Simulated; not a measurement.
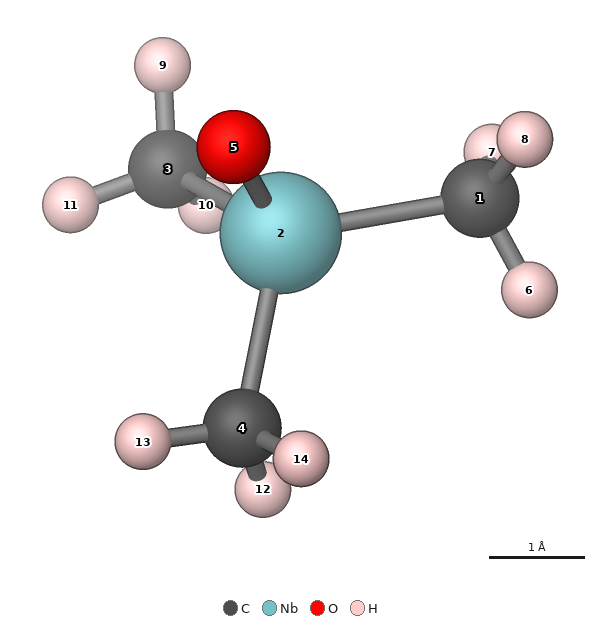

*The input geometry (ball-and-stick view, seen at a tilt; atoms are numbered from 1 in the order of the input). Sticks mark near contacts.*

Bond lengths as drawn: C–H 1.09 to 1.10 Å, C–Nb 2.15 Å and Nb–O 1.69 Å.

Single-point calculation, with input and output: C3H9NbO

System: C3H9NbO, SMILES [CH3][Nb]([CH3])([CH3])=[O].
Method: RHF-CCSD(T), frozen core/def2-TZVPP.

The geometry comes from this level: PBE0-D4/def2-TZVP.

What the program printed:
```
Functional definition: HF
  name "HF"
  cite "Fock, Z. Phys. 61, 126 (1930) doi:10.1007/BF01340294"
  parent pbe
  exchange = exact_x
  correlation = 0
1833 factors; integrals over basis functions are off by at most 1.1e-3 eV
mean field evaluation 1: about -6797.5295 eV, gradient 7.0e1 eV
mean field evaluation 2: about -6797.7230 eV, gradient 7.0e1 eV
mean field evaluation 4: about -6807.3571 eV, gradient 1.3e1 eV
mean field evaluation 8: about -6807.8140 eV, gradient 1.1e0 eV
mean field evaluation 16: about -6807.8190 eV, gradient 2.0e-6 eV
mean field -6807.81899109 eV, -250.1827334172 hartree, gradient 2.0e-6 eV, S^2 0.000000; 0 other end points of the search recorded, 0 dependent functions left out
4 core orbitals not correlated: weight in the atoms' cores, before any rotation towards them, 1.000 or more for the frozen orbitals, at most 0.000 for the correlated occupied ones
reference -6807.81899109 eV, -250.1827334172 hartree; 20, 20 occupied and 282, 282 virtual orbitals, 1833 factors
second order -34.52867604 eV of doubles, -0.00000000 eV of singles
cycle   1  -33.03896156 eV  change     1.5e0 eV  update   2.5e-1
cycle   2  -34.30938669 eV  change    -1.3e0 eV  update   1.7e-1
cycle   3  -34.68258821 eV  change   -3.7e-1 eV  update   4.5e-2
cycle   4  -34.69864695 eV  change   -1.6e-2 eV  update   1.9e-2
cycle   5  -34.67898775 eV  change    2.0e-2 eV  update   6.7e-3
cycle   6  -34.68026424 eV  change   -1.3e-3 eV  update   3.2e-3
cycle   7  -34.67932870 eV  change    9.4e-4 eV  update   1.5e-3
cycle   8  -34.67920190 eV  change    1.3e-4 eV  update   5.3e-4
cycle   9  -34.67982118 eV  change   -6.2e-4 eV  update   2.1e-4
cycle  10  -34.67992485 eV  change   -1.0e-4 eV  update   7.7e-5
cycle  11  -34.67981238 eV  change    1.1e-4 eV  update   3.1e-5
cycle  12  -34.67979404 eV  change    1.8e-5 eV  update   1.6e-5
```

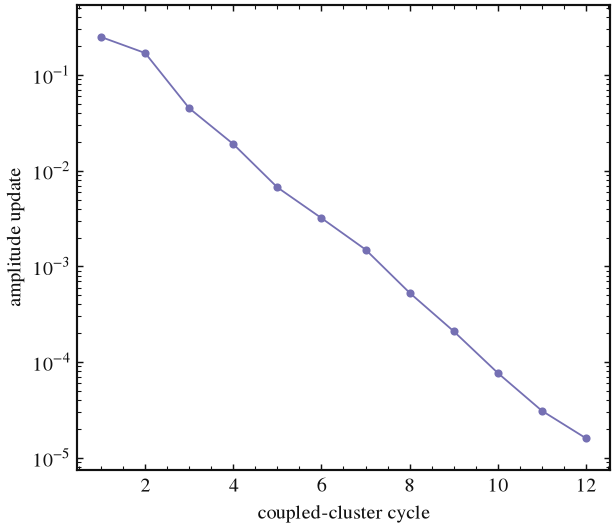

*Convergence of the coupled-cluster equations: amplitude update against the coupled-cluster cycle.*

The residual falls at every step.

```
perturbative correction -1.78932769 eV, -0.0657565797 hartree
Total energy: -6844.28811282 eV, -251.5229489211 hartree
```

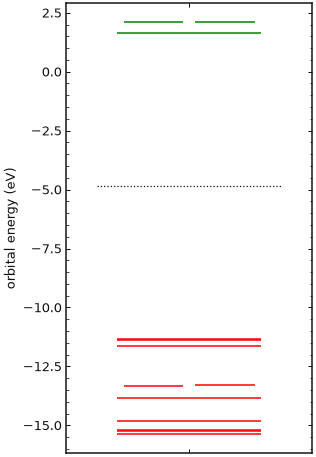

*Orbital energies near the frontier; the dotted line parts filled from empty levels, and levels within 0.02 eV of each other stand side by side.*

Highest filled −11.34 eV, lowest empty 1.64 eV, 12.98 eV apart.

This output came from the following input.

The input:
```yaml
crystal:
  periodic: [false, false, false]
  atoms:
    - {symbol: C, position_ang: [-1.710100, 1.173855, -0.071937]}
    - {symbol: Nb, position_ang: [0.222682, 0.270495, -0.336850]}
    - {symbol: C, position_ang: [1.422661, 0.362551, 1.448192]}
    - {symbol: C, position_ang: [0.085087, -1.738216, -1.099428]}
    - {symbol: O, position_ang: [1.051183, 1.159767, -1.509029]}
    - {symbol: H, position_ang: [-2.479998, 0.398165, -0.186605]}
    - {symbol: H, position_ang: [-1.772653, 1.548230, 0.959773]}
    - {symbol: H, position_ang: [-1.934589, 1.994923, -0.753575]}
    - {symbol: H, position_ang: [1.769875, 1.376678, 1.664608]}
    - {symbol: H, position_ang: [0.855962, -0.008883, 2.310938]}
    - {symbol: H, position_ang: [2.308664, -0.271735, 1.321581]}
    - {symbol: H, position_ang: [-0.368043, -2.400356, -0.351242]}
    - {symbol: H, position_ang: [1.070946, -2.132611, -1.364674]}
    - {symbol: H, position_ang: [-0.534576, -1.762161, -2.002952]}
basis:
  gaussian: {orbitals: def2-TZVPP}
correlation: {method: ccsd_t}
output: {orbitals: {seedname: orbitals}}
```

Launched with:
```bash
dft run in.yaml --threads 4 --pin off --events-out ev --progress --plain --max-ram 11315MiB
```

Key numbers:

- outcome: converged
- total energy: −6844.2881 eV
- mean-field energy: −6807.8190 eV
- CCSD correlation: −34.6798 eV
- (T) correction: −1.7893 eV
- T1 diagnostic: 0.021
- SCF solution under orbital rotations: stable
- HOMO: −11.34 eV
- LUMO: 1.64 eV
- hardware: 4 threads of Arm Neoverse V1, 23 GiB of memory available, shared host
- wall time: 29 min (CPU time 1.9 h)
- peak memory: 5 GiB
